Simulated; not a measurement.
# NH (singlet): inputs that go wrong

2 inputs are run for NH (singlet) as typed; the log has to tell whether the result can be used and what must change.

Program: an electronic-structure code, Gaussian basis. Level of theory: the settings change from run to run. These are calculated values, not measurements.

21 further runs of the same task are left out: 9 that didn't finish, 12 set aside as unsound or not needed.

### 1 The system

The geometry is a PBE0/def2-TZVP stationary point (not a proven minimum) of the parent state, kept for this charge and spin.

2 atoms, charge 0, spin multiplicity 1.

Atoms are counted from 1 here; the program's logs count them from 0.

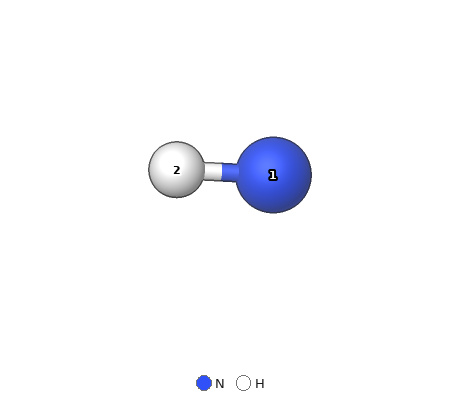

The structure; nitrogen blue, hydrogen white; atoms are numbered from 1 in the order of the file.

Coordinates:

```
N     0.00000    0.00000    0.00000
H     0.00000    0.00000    1.03965
```

### 2 Try 1

in.yaml

```yaml
crystal:
  periodic: [false, false, false]
  atoms:
    - {symbol: N, position_ang: [0.000000, 0.000000, 0.000000]}
    - {symbol: H, position_ang: [0.000000, 0.000000, 1.039652]}
basis:
  gaussian: {orbitals: def2-SVPD}
magnetization: {spin_polarized: false}
correlation: {method: fic_mrcisd_q, electrons: outside_noble_gas}
```

The run is started by

```sh
$ dft run in.yaml --threads 1 --pin off --events-out ev --progress --plain --max-ram 2393MiB
```

What it wrote:

```text
Error: this correlation method needs an active space: name one as the reference
```

Wall time 0.03 s (1 thread of Arm Neoverse V2, shared host).

Diagnosis: The run was refused. This method needs an active space and has none. To mend it, add an active_space block.

### 3 Try 2

in.yaml

```yaml
crystal:
  periodic: [false, false, false]
  atoms:
    - {symbol: N, position_ang: [0.000000, 0.000000, 0.000000]}
    - {symbol: H, position_ang: [0.000000, 0.000000, 1.039652]}
basis:
  gaussian: {orbitals: 6-31G}
correlation: {active_space: {ras: {orbitals: [3, 0, 7], electrons: 7, max_holes: 2, max_particles: 2}, fixed_orbitals: true}}
```

The command is unchanged.

What it wrote:

```text
Functional definition: HF
  name "HF"
  cite "Fock, Z. Phys. 61, 126 (1930) doi:10.1007/BF01340294"
  parent pbe
  exchange = exact_x
  correlation = 0
164 factors; integrals over basis functions are off by at most 3.8e-4 eV
mean field evaluation 1: about -1491.9619 eV, gradient 8.0e0 eV
mean field evaluation 2: about -1491.9614 eV, gradient 8.0e0 eV
mean field evaluation 4: about -1492.1525 eV, gradient 2.3e-1 eV
mean field evaluation 8: about -1492.1524 eV, gradient 4.1e-5 eV
mean field evaluation 16: about -1492.1524 eV, gradient 1.3e-6 eV
mean field -1492.15243720 eV, -54.8355906497 hartree, gradient 1.8e-6 eV, S^2 0.000000; 2 other end points of the search recorded, 0 dependent functions left out
reference -1492.15243720 eV, -54.8355906497 hartree; 4, 4 occupied and 7, 7 virtual orbitals, 164 factors
Error: 7 electrons in 10 orbitals form no window around the highest filled level of the reference
```

Wall time 0.06 s (1 thread of Arm Neoverse V2, shared host).

**Diagnosis.** The run stopped with an error. The electron count of the restricted space is wrong. To mend it, count the correlated electrons again.

### 4 Summary

| try | level | ended | cause | time |
| --- | --- | --- | --- | --- |
| 1 | 'fic_mrcisd_q'/def2-SVPD | refused | this method needs an active space and has none | 0.03 s |
| 2 | CISD/6-31G | stopped by an error | the electron count of the restricted space is wrong | 0.06 s |

1 refused, 1 stopped by an error.
